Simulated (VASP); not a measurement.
# LaSi3Ru: structure and properties in VASP, part 2 of 2

Aim: relax LaSi3Ru with SCAN, compute its properties on that cell and hold them against experiment. The start is a computed cell from the Materials Project.

VASP 6.6.1; SCAN; plane waves and PAW (La, Si, Ru_pv).

Still holding for the runs below: This run has no spin polarisation. Its electron count is odd, so without a moment it is a metal by construction.

So far. Step 6 (Total and projected DOS (SCAN)): The finer mesh and the other smearing move the Fermi level by +0.05 eV from the 6×6×6 run, a small shift, which tests the Fermi level alone. Of the states within 0.3 eV of the Fermi level, the largest shares in the PAW spheres are Ru d 25 %, Si p 12 % and La d 6 %. The rest lies in smaller channels or between the spheres. The relaxed cell has a = 4.237, c = 9.964 Å (conventional setting).

## Step 8: Optical spectrum (SCAN)

LOPTICS sums transitions from filled to empty bands. The mesh is finer than in the run before. NBANDS is raised for it.

INCAR

```
SYSTEM = LaSi3Ru
PREC = Accurate
ENCUT = 400
EDIFF = 1E-06
NELM = 100
ISMEAR = 0
SIGMA = 0.05
LREAL = .FALSE.
ALGO = Normal
METAGGA = SCAN
LASPH = .TRUE.
NBANDS = 58
LORBIT = 11
LWAVE = .FALSE.
LCHARG = .FALSE.
KPAR = 4
LOPTICS = .TRUE.
NEDOS = 1500
CSHIFT = 0.1
```

POSCAR

```
LaSi3Ru
1.0
    0.0000000000     -4.2366852183      0.0000000000
   -4.2366852183      0.0000000000      0.0000000000
    2.1183426092     -2.1183426092     -4.9820711480
La Si Ru
1 3 1
Direct
    0.9986205892      0.0013794108      0.0027588217
    0.4179643450      0.5820356550      0.1640713099
    0.2609916021      0.2390083979      0.4780167958
    0.7609916021      0.7390083979      0.4780167958
    0.6554328516      0.3445671484      0.6891342968
```

KPOINTS

```
Automatic mesh
0
Gamma
9 9 9
0 0 0
```

PAW data sets: La, Si and Ru_pv (PBE family, release 64).

Command:

```bash
mpirun -np 4 vasp_std
```

It took 2.6 min on 4 MPI ranks of Intel Xeon 6975P-C (Granite Rapids), shared host; peak memory 2.3 GiB; 7.9 min of CPU time.

These are independent-particle spectra without excitons or local fields, and fine structure depends on the mesh and on CSHIFT. The intraband (Drude) part is not in this spectrum.

Numbers from this step:

```yaml
scf_cycles: 14
bands: 58
irreducible_k_points: 75
free_energy_toten: -111.6639 eV
energy_at_zero_smearing: -111.6627 eV
fermi_energy: 9.633 eV
pressure: -0.07780 GPa
```

The imaginary dielectric function has structure finer than the step of the table below, so its rows give means over 1 eV, whole bins alone (the curve runs from 0 to 25.0 eV). Peaks (eV: height): xx 1.5: 42.5; zz 1.0: 33.6, 2.3: 17.2.

The imaginary dielectric function by photon energy; means over each step:

```csv
photon energy (eV),xx,zz
1,26.8,23.5
2,27.7,15.4
3,14.2,13.2
4,12.0,11.4
5,10.9,11.8
6,8.73,8.79
7,7.53,7.72
8,4.97,5.67
9,3.25,3.65
10,2.16,2.52
11,1.65,1.93
12,1.38,1.44
13,1.15,1.03
14,0.945,0.750
15,0.668,0.623
16,0.546,0.601
17,0.605,0.755
18,0.696,0.851
19,1.00,0.994
20,1.05,0.963
21,1.29,1.03
22,1.000,1.02
23,0.632,0.743
24,0.458,0.530
```

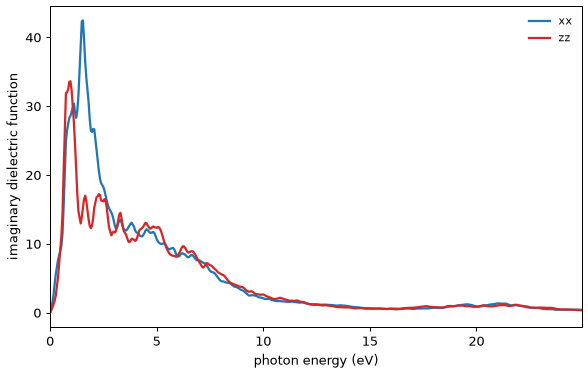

Imaginary dielectric function, plotted against photon energy.

Real dielectric function against photon energy:

```csv
photon energy (eV),xx,zz
0,42.5,35.2
1,33.5,15.8
2,4.12,12.5
3,0.437,5.93
4,0.693,4.66
5,-1.20,0.843
6,-1.63,0.254
7,-2.80,-2.82
8,-3.60,-3.18
9,-3.16,-2.86
10,-2.30,-2.26
11,-1.55,-1.80
12,-1.28,-1.56
13,-0.870,-1.02
14,-0.752,-0.642
15,-0.397,-0.246
16,-0.0816,0.0795
17,0.206,0.341
18,0.429,0.258
19,0.596,0.399
20,0.215,0.329
21,0.225,0.301
22,-0.232,-0.106
23,-0.245,-0.0835
24,-0.0448,-0.119
```

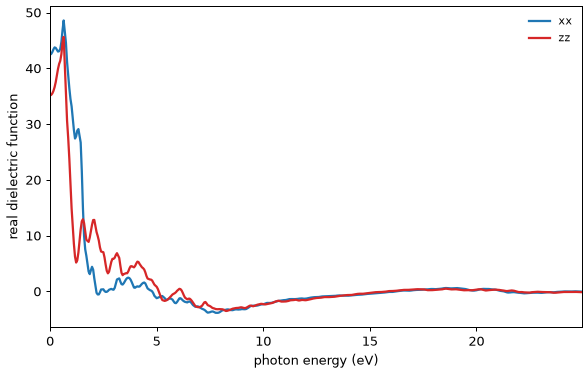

Real dielectric function, plotted against photon energy.

Force by atom:

```csv
atom,x (eV/Å),y (eV/Å),z (eV/Å),size
La1,0.0000,0.0000,0.0668,0.0668
Si2,0.0000,0.0000,-0.0316,0.0316
Si3,0.0000,0.0000,-0.0215,0.0215
Si4,0.0000,0.0000,-0.0215,0.0215
Ru5,0.0000,0.0000,0.0077,0.0077
```

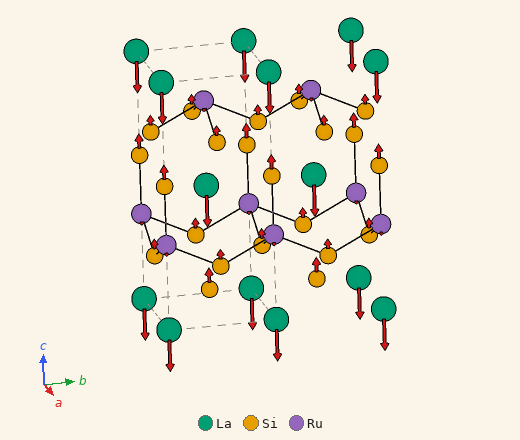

Force as arrows, the longest 0.0668 eV/Å. 1×2×1 conventional cells are drawn. Some periodic images of atoms are drawn too.

## Step 9: Outcome

| Property | Result |
| --- | --- |
| relaxed volume | 17.89 Å³/atom |
| relaxed conventional cell a, b, c | 4.237, 4.237, 9.964 Å |
| space group after relaxing, within 0.02 Å | I4mm (No. 107) |
| band gap | none, a metal |
| DOS at the Fermi level | 1.85 states/eV/cell |
| highest zone-centre mode | 394 cm⁻¹ |

In words: With SCAN, LaSi3Ru relaxes to 17.89 Å³/atom in space group I4mm (held by the symmetry of the run) and comes out as a metal. Band structure (SCAN): Of the bands kept, 3 cross the Fermi level on this path. Vibrations at Γ (SCAN): The highest mode in this list at Γ, 393.5 cm⁻¹, is mostly motion of Si (81 % of the kinetic energy). Spin-orbit coupling is left out, and with elements this heavy it would split and shift bands near the Fermi level. The k-sampling is coarse for a metal, so the Fermi level, pressures and the shape of the cell carry errors. With an odd electron count and no spin the cell is a metal by construction. Modes at Γ alone can't show that the crystal is stable at other wave vectors. No search among competing phases was made, and a listed structure need not be the one stable at ambient conditions. All values are for a static lattice at zero temperature.

Calculation against experiment:

```
              quantity  measured            SCAN
lattice constant a (Å)     4.263  4.237 (-0.6 %)
lattice constant c (Å)     9.944  9.964 (+0.2 %)
```

Measured values from arxiv:1407.5209 (2014).

**Verdict.** The lattice constant a is off by -0.6 %: good agreement. The lattice constant c is off by +0.2 %: good agreement. The grades are ours: good and fair within 0.7 and 1.5 % for the lattice constant a and 0.8 and 2 % for the lattice constant c. For lattice constants the calculation has a static lattice, without zero-point motion or thermal expansion.

[Lines on the potential files, build, host, timing and source positions are cut from VASP's logs without a mark.]

[Logs are printed without paths, hosts, clocks, repeated set-up lines and the standing remarks that a program may print on its own settings, such as how far it seeks lower states.]

[Hosts, paths, dates, database ids (printed as entryN), source tags and the programs' standing remarks are cut or masked in the printed files.]

[A measured line is paired with the nearest computed mode of its activity, which favours agreement.]

[In band tables of VASP the shares of atoms and orbitals are scaled to a sum of 1 inside the atoms' spheres.]
